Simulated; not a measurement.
## BeTe (F-43m): refractive index against wavelength

The refractive index of BeTe (F-43m) below the direct gap (3.59 eV on the mesh) is read from one computed spectrum, n = √(Re ε).

The structure is cubic, space group F-43m (No. 216). The conventional cell has a = 5.540 Å, b = 5.540 Å, c = 5.540 Å, α = 90.00°, β = 90.00°, γ = 90.00°. Around Te on site c lie 4 Be at 2.40 Å. Be on site a has 4 Te at 2.40 Å as nearest neighbours.

Method: PBE, independent particles, k-mesh 8×8×8 with interpolation inside its cells, Gaussian parameter 0.15 eV.

Launch of the response step: `dft run input.yaml --threads 4 --pin off --max-ram 8192MiB --backend cpu --events-out ev --progress --plain --runs-dir out`. The run took 3 s, on 4 threads of AMD EPYC 9R14 (Zen 4), with other jobs on the host.

| wavelength (nm) | photon energy E (eV) | n |
| --- | --- | --- |
| 1550 | 0.800 | 2.8710 |
| 1310 | 0.946 | 2.8828 |
| 1064 | 1.165 | 2.9046 |
| 850 | 1.459 | 2.9425 |
| 700 | 1.771 | 2.9959 |
| 633 | 1.959 | ? |
| 532 | 2.331 | 3.1356 |

In the single-oscillator model n² − 1 = E₀E_d/(E₀² − E²), so 1/(n² − 1) = E₀/E_d − E²/(E₀E_d) is linear in E².

Working, on the rows shown:

| x = E² (eV²) | y = 1/(n² − 1) |
| --- | --- |
| 0.639837 | 0.138071 |
| 0.895757 | 0.136789 |
| 1.35784 | 0.134468 |
| 2.12762 | 0.130577 |
| 3.13716 | 0.125385 |
| 5.43137 | 0.113225 |

Means: x̄ = 2.2649, ȳ = 0.12975. Σ(x − x̄)(y − ȳ) = -0.08369, Σ(x − x̄)² = 16.14. Slope = -0.08369 / 16.14 = -0.005184; intercept = ȳ − slope · x̄ = 0.14149. Turned back into n, the line misses the rows shown by at most 0.0016.

Q: Fill in the last column of the withheld row.

A: At x = 3.8364 the line gives y = 0.12161, that is 3.0370. The run gave 3.0355, so the interpolation is off by 0.0015, 0.6 % of the range in the table.

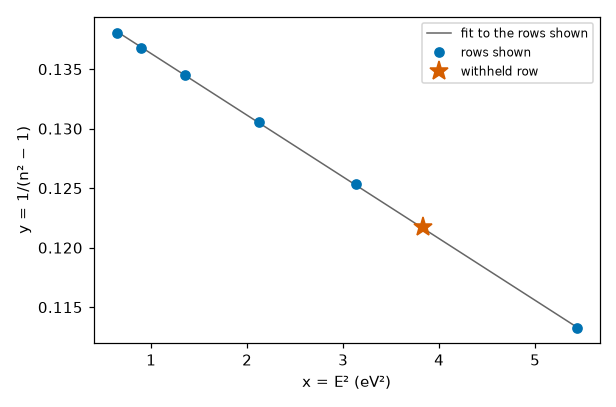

Refitted with all rows, the slope is -0.005174 and the intercept 0.14149. These give E₀ = √(intercept/−slope) = 5.23 eV and E_d = E₀/intercept = 37.0 eV; E₀ is 1.5 times the direct gap. The electronic limit at long wavelengths, without lattice vibrations, is n = √(1 + 1/intercept) = 2.840. The cell comes from an older database entry, whose edges can be off by a per cent or so. Excitons are left out and so are local fields; PBE gaps are as a rule too small. Spin-orbit coupling is left out.
